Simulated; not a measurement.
# Ti on the Al site in AlAs: how the atoms around it move

Ti on the Al site in AlAs, a crystal with space group F4̄3m: charge state −1, in a supercell of 54 atoms. The atoms were relaxed with r²SCAN.

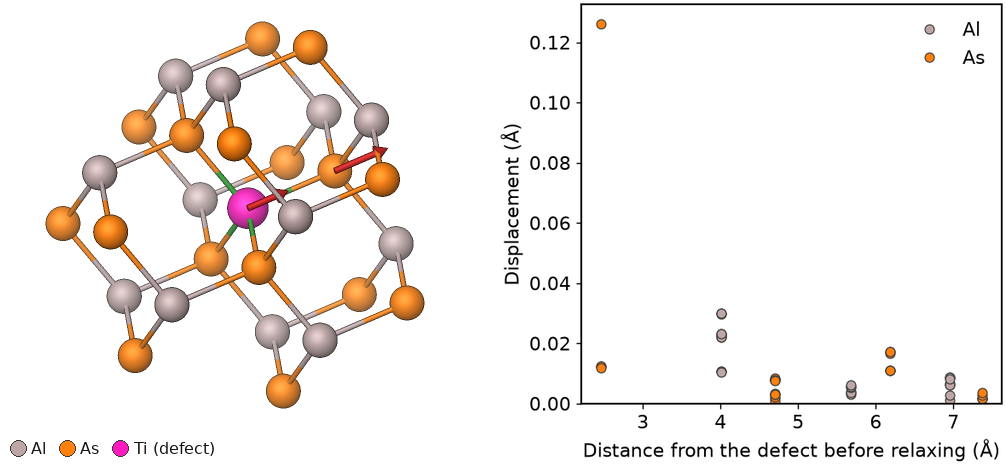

Left: the surroundings of the defect before relaxing, with arrows 12 times as long as the displacements. Right: how far each other atom moves.

The nearest neighbours of the Ti atom are four As. Their distance from it grows from 2.46 to 2.49 Å on average. The largest displacement of another atom is 0.13 Å; beyond 6.0 Å, half the shortest distance between a defect and its periodic image, no atom moves by more than 0.02 Å.

Measured cost: 23 min on 4 threads of Intel Xeon Platinum 8259CL at 2.50GHz (Skylake/Cascade Lake), shared host (relaxation of atoms, r2SCAN, TiAl26As27, 54 atoms, charge -1, k-mesh 2×2×2, cutoff 500 eV).
